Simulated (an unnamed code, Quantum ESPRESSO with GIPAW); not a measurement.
# Solid-state NMR of Na2S by GIPAW

Aim: the magnetic shielding of every site in Na2S.

Calculated with Quantum ESPRESSO with GIPAW 8.0dev (patched build); DFT, PBEsol, plane-wave PAW (pslibrary 1.0.0 recipes), scalar-relativistic, GIPAW; a patched development version of the program.

### Step 1. The structure

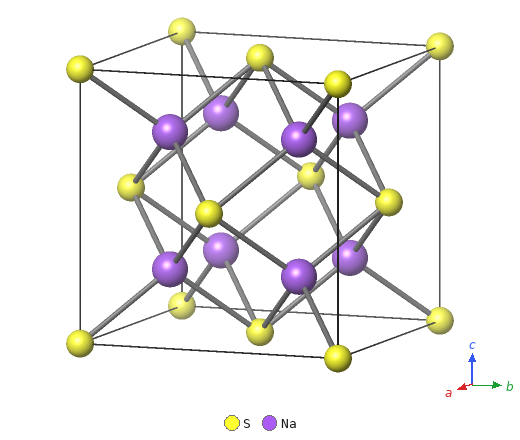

The cell as given, slightly off an axis (sulfur yellow, sodium purple). This picture shows the conventional cell, with its axes. Some periodic images of atoms are drawn too.

Structure file:

```cif
data_structure
_symmetry_space_group_name_H-M 'Fm-3m'
_symmetry_Int_Tables_number 225
_cell_length_a 6.5470
_cell_length_b 6.5470
_cell_length_c 6.5470
_cell_angle_alpha 90.000
_cell_angle_beta 90.000
_cell_angle_gamma 90.000
_cell_volume 280.63
loop_
_atom_site_label
_atom_site_type_symbol
_atom_site_symmetry_multiplicity
_atom_site_Wyckoff_symbol
_atom_site_fract_x
_atom_site_fract_y
_atom_site_fract_z
_atom_site_occupancy
S1 S 4 a 0.00000 0.00000 0.00000 1
Na1 Na 8 c 0.25000 0.25000 0.75000 1
```

The cell is an entry of the Crystallography Open Database; it need not be the form that is stable at ambient conditions.

A relaxation of the atoms beforehand (unnamed code) moved none by more than 0.003 Å.

### Step 2. Self-consistent run

The shielding is a linear response of the occupied states, which this run provides. It is converged far beyond what an energy needs, since the response uses the wavefunctions themselves. No empty states are asked for: the response is solved without them. The mesh has a spacing of 0.28 Å⁻¹ at most. The PAW files were made with ld1.x from the pslibrary 1.0.0 recipes, with GIPAW reconstruction switched on.

scf.in reads:

```
&control
  calculation = 'scf'
  prefix = 'x'
  outdir = './tmp/'
  pseudo_dir = './'
/
&system
  ibrav = 0
  nat = 3
  ntyp = 2
  ecutwfc = 75
  ecutrho = 450
  nbnd = 12
/
&electrons
  conv_thr = 1.0d-10
  mixing_beta = 0.7
  electron_maxstep = 100
/
ATOMIC_SPECIES
  S 32.060 S.pbesol-n-kjpaw_psl.1.0.0-gipaw.UPF
  Na 22.990 Na.pbesol-spn-kjpaw_psl.1.0.0-gipaw.UPF
CELL_PARAMETERS angstrom
  0.00000000 3.27350000 3.27350000
  3.27350000 0.00000000 3.27350000
  3.27350000 3.27350000 0.00000000
ATOMIC_POSITIONS crystal
  S 0.00000000 0.00000000 0.00000000
  Na 0.75000000 0.75000000 0.75000000
  Na 0.25000000 0.25000000 0.25000000
K_POINTS automatic
  6 6 6 0 0 0
```

Launch:

```console
$ mpirun -np 2 pw.x -nk 2 -in scf.in > scf.out
```

The log of the run:

```text
using ibrav=0 with symmetry is DISCOURAGED, use correct ibrav instead

     bravais-lattice index     =            0
     lattice parameter (alat)  =       8.7484  a.u.
     unit-cell volume          =     473.4386 (a.u.)^3
     number of atoms/cell      =            3
     number of atomic types    =            2
     number of electrons       =        24.00
     number of Kohn-Sham states=           12
     kinetic-energy cutoff     =      75.0000  Ry
     charge density cutoff     =     450.0000  Ry
     scf convergence threshold =      1.0E-10
     mixing beta               =       0.7000
     number of iterations used =            8  plain     mixing
     Exchange-correlation= SLA-PW-PSX-PSC
                           (   1   4  10   8   0   0   0)
[...]
S                 6.00    32.06000     S ( 1.00)
     Na                9.00    22.99000     Na( 1.00)

     48 Sym. Ops., with inversion, found
[...]
number of k points=    16
[...]
Dense  grid:    76393 G-vectors     FFT dimensions: (  60,  60,  60)

     Smooth grid:    41559 G-vectors     FFT dimensions: (  50,  50,  50)

     Initial potential from superposition of free atoms

     starting charge      23.9871, renormalised to      24.0000
     Starting wfcs are   14 randomized atomic wfcs

     Self-consistent Calculation

     iteration #  1     ecut=    75.00 Ry     beta= 0.70
     Davidson diagonalization with overlap
     ethr =  1.00E-02,  avg # of iterations =  1.0

     total energy              =    -281.98085496 Ry
     estimated scf accuracy    <       0.27232415 Ry

     iteration #  2     ecut=    75.00 Ry     beta= 0.70
     Davidson diagonalization with overlap
     ethr =  1.13E-03,  avg # of iterations =  4.1

     total energy              =    -282.11437711 Ry
     estimated scf accuracy    <       0.20757530 Ry

     iteration #  3     ecut=    75.00 Ry     beta= 0.70
     Davidson diagonalization with overlap
     ethr =  8.65E-04,  avg # of iterations =  2.8

     total energy              =    -282.13211232 Ry
     estimated scf accuracy    <       0.01535724 Ry

[...]
total energy              =    -282.14706580 Ry
[...]
iteration # 29     ecut=    75.00 Ry     beta= 0.70
     Davidson diagonalization with overlap
     ethr =  2.13E-12,  avg # of iterations =  6.0

     total energy              =    -282.14706580 Ry
     estimated scf accuracy    <          1.6E-10 Ry

     iteration # 30     ecut=    75.00 Ry     beta= 0.70
     Davidson diagonalization with overlap
     ethr =  6.68E-13,  avg # of iterations =  3.5

     End of self-consistent calculation
     [one-electron energies left out]

!    total energy              =    -282.14706580 Ry
     total all-electron energy =     -1445.551957 Ry
     estimated scf accuracy    <          3.0E-12 Ry

     The total energy is the sum of the following terms:
     one-electron contribution =    -162.33701060 Ry
     hartree contribution      =      89.16126452 Ry
     xc contribution           =     -33.95281480 Ry
     ewald contribution        =    -101.64515301 Ry
     one-center paw contrib.   =     -73.37335192 Ry

     convergence has been achieved in  30 iterations
[...]
JOB DONE.
```

It took 45 s on 2 MPI ranks of Arm Neoverse V2, shared host; peak memory 0.43 GiB; 90 s of CPU time.

It converged in 30 cycles to an estimated accuracy of 3e-12 Ry, on 16 irreducible k-points.

### Step 3. Magnetic response

The job finds the current that a weak uniform field induces (applied as a long wave, q_gipaw) and the field that this current makes at each nucleus. On atoms with p or d valence electrons much of the paramagnetic part arises close to the nucleus, where the PAW partial waves rebuild the true states. pawproj makes the reconstruction use the PAW data sets' own projectors.

nmr.in reads:

```
&inputgipaw
  job = 'nmr'
  prefix = 'x'
  tmp_dir = './tmp/'
  restart_mode = 'from_scratch'
  verbosity = 'low'
  q_gipaw = 0.01
  spline_ps = .true.
  conv_threshold = 1.0d-14
  use_nmr_macroscopic_shape = .true.
  pawproj(1) = .true.
  pawproj(2) = .true.
/
```

Launch:

```console
$ mpirun -np 2 gipaw.x -nk 2 -in nmr.in > nmr.out
```

The log of the run:

```text
[banner, memory and clock lines left out]
[a note of our patched build left out]

     Parallelizing q-star over 1 images

     IMPORTANT: XC functional enforced from input :
     Exchange-correlation= PBESOL
                           (   1   4  10   8   0   0   0)
     Any further DFT definition will be discarded
     Please, verify this is what you really want
[...]
alpha_pv=    100.0102 eV

     spline_ps is .false., expect some extrapolation errors

     q-space interpolation up to    90.00 Rydberg

     GIPAW job: nmr
     NMR macroscopic correction: yes
             0.6667          0.0000          0.0000
             0.0000          0.6667          0.0000
             0.0000          0.0000          0.6667
[...]
Computing the magnetic susceptibility     isolve=0    ethr=  0.1000E-13
     Starting from scratch
     k-point #    1 of     8      pool #  1    cpu time:       1.5
[...]
End of magnetic susceptibility calculation

     f-sum rule (1st term):
           -19.1751          0.0000          0.0000
             0.0000        -19.1751          0.0000
             0.0000          0.0000        -19.1751

     f-sum rule (2nd term):
            -0.8913          0.0000          0.0000
             0.0000         -0.8913          0.0000
             0.0000          0.0000         -0.8913

     f-sum rule (should be   -20.0581):
           -20.0664          0.0000          0.0000
             0.0000        -20.0664          0.0000
             0.0000          0.0000        -20.0664

[... susceptibilities left out ...]
     Contributions to the NMR chemical shifts: -------------------------------

     Macroscopic shape contribution in ppm:                    8.92
             8.9215          0.0000          0.0000
             0.0000          8.9215          0.0000
             0.0000          0.0000          8.9215

     Core contribution in ppm:

     Atom  1  S   pos: (  0.000000  0.000000  0.000000)  core sigma:         978.84
     Atom  2  Na  pos: (  1.060660  1.060660  1.060660)  core sigma:         376.66
     Atom  3  Na  pos: (  0.353553  0.353553  0.353553)  core sigma:         376.66

     Bare contribution in ppm:

     Atom  1  S   pos: (  0.000000  0.000000  0.000000)  bare sigma:          54.47
[...]
Atom  2  Na  pos: (  1.060660  1.060660  1.060660)  bare sigma:         122.12
[...]
Atom  3  Na  pos: (  0.353553  0.353553  0.353553)  bare sigma:         122.12
[...]
Diamagnetic contribution in ppm:

     Atom  1  S   pos: (  0.000000  0.000000  0.000000)  dia sigma:          -5.28
[...]
Atom  2  Na  pos: (  1.060660  1.060660  1.060660)  dia sigma:         107.92
[...]
Atom  3  Na  pos: (  0.353553  0.353553  0.353553)  dia sigma:         107.92
[...]
Paramagnetic contribution in ppm:

     Atom  1  S   pos: (  0.000000  0.000000  0.000000)  para sigma:        -400.68
[...]
Atom  2  Na  pos: (  1.060660  1.060660  1.060660)  para sigma:         542.09
[...]
Atom  3  Na  pos: (  0.353553  0.353553  0.353553)  para sigma:         542.09
[...]
Paramagnetic US occ-occ contribution in ppm:

     Atom  1  S   pos: (  0.000000  0.000000  0.000000)  para_oo sigma:          -2.13
[...]
Atom  2  Na  pos: (  1.060660  1.060660  1.060660)  para_oo sigma:          -2.08
[...]
Atom  3  Na  pos: (  0.353553  0.353553  0.353553)  para_oo sigma:          -2.08
[...]
Paramagnetic US L_R Q_R contribution in ppm:

     Atom  1  S   pos: (  0.000000  0.000000  0.000000)  para_lq sigma:         118.91
[...]
Atom  2  Na  pos: (  1.060660  1.060660  1.060660)  para_lq sigma:        -659.54
[...]
Atom  3  Na  pos: (  0.353553  0.353553  0.353553)  para_lq sigma:        -659.54
[...]
Total NMR chemical shifts in ppm: ---------------------------------------
     (adopting the Simpson convention for anisotropy and asymmetry)-----------

     Atom  1  S   pos: (  0.000000  0.000000  0.000000)  Total sigma:         753.06
           753.0634          0.0000          0.0000
             0.0000        753.0634          0.0000
             0.0000          0.0000        753.0634

     S       1    anisotropy:      0.00    eta:    0.0000
[...]
Atom  2  Na  pos: (  1.060660  1.060660  1.060660)  Total sigma:         496.10
           496.1001         -0.0000          0.0000
            -0.0000        496.1001         -0.0000
             0.0000          0.0000        496.1001

     Na      2    anisotropy:     -0.00    eta:    0.0000
[...]
Atom  3  Na  pos: (  0.353553  0.353553  0.353553)  Total sigma:         496.10
[... its tensor is left out ...]
```

Elapsed: 4.7 min, on 2 MPI ranks; peak memory 0.34 GiB; 9.4 min of CPU time.

The f-sum rule is met to 0.0083 of 20.1 (0.04 %). Converged shieldings require that this miss be small, but a small miss does not prove them.

From the symmetric part of each tensor, with principal values σ11 ≤ σ22 ≤ σ33: σ_iso is their mean, the span is σ33 − σ11 and the skew 3(σ_iso − σ22)/span. (gipaw.x prints an anisotropy in another convention.)

```csv
site,atom no.,atoms in cell,σ_iso (ppm),span (ppm),skew
S,1,1,744.1,0.0,-
Na,2,2,487.2,0.0,-
```

The printed totals hold a macroscopic shape term of 8.9 ppm, which is taken off the shieldings here and below (some reference lines add a sphere's term back, as they say). It is the term of a spherical sample, from the valence susceptibility, a rough estimate, since the susceptibility converges slowly and lacks part of the PAW terms. Differences within the crystal don't depend on it, but shieldings of different compounds can't be compared to better than a few ppm without it.

S and Na sit on cubic site symmetry, where the tensor must be isotropic.

How the isotropic values are made up (ppm). The core part is that of the free atom's core; bare is the current of the smooth valence states; the last two are what the PAW spheres add to the diamagnetic and the paramagnetic current:

```csv
site,core,bare,"reconstruction, dia","reconstruction, para"
S,978.8,54.5,-5.3,-283.9
Na,376.7,122.1,107.9,-119.5
```

The quadrupolar nuclei (23Na and 33S) sit on sites where the field gradient vanishes by symmetry, so they have no quadrupolar coupling.

### Step 4. NMR parameters by site

A shielding is counted from the bare nucleus and a shift from a reference compound, with the opposite sign. Here the reference is a mean over several measured solids, with the slope held at one.

Shifts follow from reference lines fitted to measured solids with this functional and these files. 23Na: δ = (539.3 − σ), zero at aqueous Na+, fitted to 4 measured values, from Na2Si2O5, NaCl, NaF and NaI, with a scatter of 2.1 ppm r.m.s., on σ without the shape term. Kinds of site that fitted badly were split off after the misses were seen, so the scatter is that of the points kept.

Covalently bonded atoms count as neighbours within 1.18 times the sum of their radii. Otherwise a cation's neighbours lie within 1.2 times its shortest bond (1.3 for large cations, each anion's radius taken off where they differ), and an anion's are the cations that count it.

```csv
site,atom no.,atoms in cell,surroundings,bonds (Å),δ_iso (ppm)
S,1,1,bound to Na8,2.835,-
Na,2,2,NaS4,2.835,52.1
```

Simulated spectrum, 23Na fast MAS, 16.4 T (184.8 MHz), lines broadened by 0.8 ppm; rigid lattice, with dipolar and J couplings and satellite transitions left out: a single narrow line at 52.1 ppm.

### Step 5. Cost against result

Each row names what was changed: another cutoff tests the basis; another functional shows how far the paramagnetic term hangs on the exchange-correlation form; another cell volume at fixed fractional coordinates shows the pull of bond length.

Changes of σ_iso (ppm) against the run above (PBEsol, cutoffs 75 and 450 Ry, mesh 6×6×6, 11 min). Times are CPU times of pw.x and gipaw.x together, on 2 MPI ranks of Arm Neoverse V2, shared host; on a shared host they are rough. A run is marked as doubtful where the f-sum miss passes 0.015 electrons, or that much for each three atoms in larger cells (with Tl, Pb, Hg, Bi or Sn a third of that, or a mesh spacing over 0.26 Å⁻¹), or where the susceptibility is unphysically large.

```csv
run,CPU time,f-sum miss,S,Na
cutoffs 95 and 570 Ry,15 min,0.0045,+0.1,+1.5
LDA,10 min,0.0093,-29.5,-8.4
volume × 1.040,11 min,0.0084,+5.4,+6.5
cutoffs 45 and 330 Ry (marked),4.1 min,0.10,-2.9,-8.9
```

The largest move is -29.5 ppm, on S, from LDA.

### Step 6. A run with a fault

For contrast, the same job on a spoilt input.

scf.in: that of step 2 with these lines changed.

```diff
@@ -31,2 +31,2 @@
 K_POINTS automatic
-  6 6 6 0 0 0
+  1 1 1 0 0 0
```

Launch:

```console
$ mpirun -np 2 pw.x -in scf.in > scf.out
```

This SCF reached its threshold; then the response:

nmr.in is that of step 3.

Launch:

```console
$ mpirun -np 2 gipaw.x -in nmr.in > nmr.out
```

The log of the run:

```text
[banner, memory and clock lines left out]
[a note of our patched build left out]

     Parallelizing q-star over 1 images

     IMPORTANT: XC functional enforced from input :
     Exchange-correlation= PBESOL
                           (   1   4  10   8   0   0   0)
     Any further DFT definition will be discarded
     Please, verify this is what you really want
[...]
alpha_pv=    103.7168 eV

     spline_ps is .false., expect some extrapolation errors

     q-space interpolation up to    90.00 Rydberg

     GIPAW job: nmr
     NMR macroscopic correction: yes
             0.6667          0.0000          0.0000
             0.0000          0.6667          0.0000
             0.0000          0.0000          0.6667
[...]
Computing the magnetic susceptibility     isolve=0    ethr=  0.1000E-13
     Starting from scratch
     k-point #    1 of     1      pool #  1    cpu time:       1.0

     End of magnetic susceptibility calculation

     f-sum rule (1st term):
           -29.4398          0.0000         -0.0000
[...]
Atom  2  Na  pos: (  1.060660  1.060660  1.060660)  para_oo sigma:          23.98
[...]
Atom  3  Na  pos: (  0.353553  0.353553  0.353553)  para_oo sigma:          23.98
[...]
Paramagnetic US L_R Q_R contribution in ppm:

     Atom  1  S   pos: (  0.000000  0.000000  0.000000)  para_lq sigma:         112.59
[...]
Atom  2  Na  pos: (  1.060660  1.060660  1.060660)  para_lq sigma:        -660.36
[...]
Atom  3  Na  pos: (  0.353553  0.353553  0.353553)  para_lq sigma:        -660.36
[...]
Total NMR chemical shifts in ppm: ---------------------------------------
     (adopting the Simpson convention for anisotropy and asymmetry)-----------

     Atom  1  S   pos: (  0.000000  0.000000  0.000000)  Total sigma:      -25027.48
[...]
S       1    anisotropy:     -0.00    eta:    0.0000
[...]
Atom  2  Na  pos: (  1.060660  1.060660  1.060660)  Total sigma:         446.25
[...]
Na      2    anisotropy:     -0.00    eta:    0.0000
[...]
Atom  3  Na  pos: (  0.353553  0.353553  0.353553)  Total sigma:         446.25
[...]
```

Wall time 21 s (2 MPI ranks); peak memory 0.32 GiB; 42 s of CPU time.

The run ends without an error, but the fault (Gamma alone for a small cell) moves σ_iso of S by -26194.1 ppm (both without the shape term); the f-sum rule is missed by 10 electrons. Its numbers are not to be used. The induced current is an integral over the zone, which one k-point of a small cell samples far too coarsely.

### Step 7. Summary of results

```
23Na shift                       : 52.1 ppm
33S shielding without shape term : 744.1 ppm
```

What this shows: 23Na has one site (NaS4), with isotropic shift 52.1 ppm. Going to cutoffs 95 and 570 Ry changes no isotropic shielding by more than 1.5 ppm, a first measure of the error left in that respect. A finer mesh was not carried through on these files. The largest change with the functional is 29.5 ppm in absolute shielding; part of that drops out once each functional has its own reference line. The reference line is applied to Na outside the kinds of site or the range that it was fitted on, so that the measured shift can be met; the miss may be far above the line's scatter. This build of gipaw.x prints that it is not audited and that its numbers are no references by themselves. It also reports spline_ps as false although the input sets it; why was not traced.

[Banner, clock, file and message-heading lines were taken out of the pw.x and gipaw.x logs.]

[Logs are printed without paths, hosts, clocks, repeated set-up lines and the standing remarks that a program may print on its own settings, such as how far it seeks lower states.]

[Hosts, paths, dates, database ids (printed as entryN), source tags and the programs' standing remarks are cut or masked in the printed files.]

[Where no reference line passes its bar on scatter, no shift is given, so a measured shift of this compound may stand uncompared.]
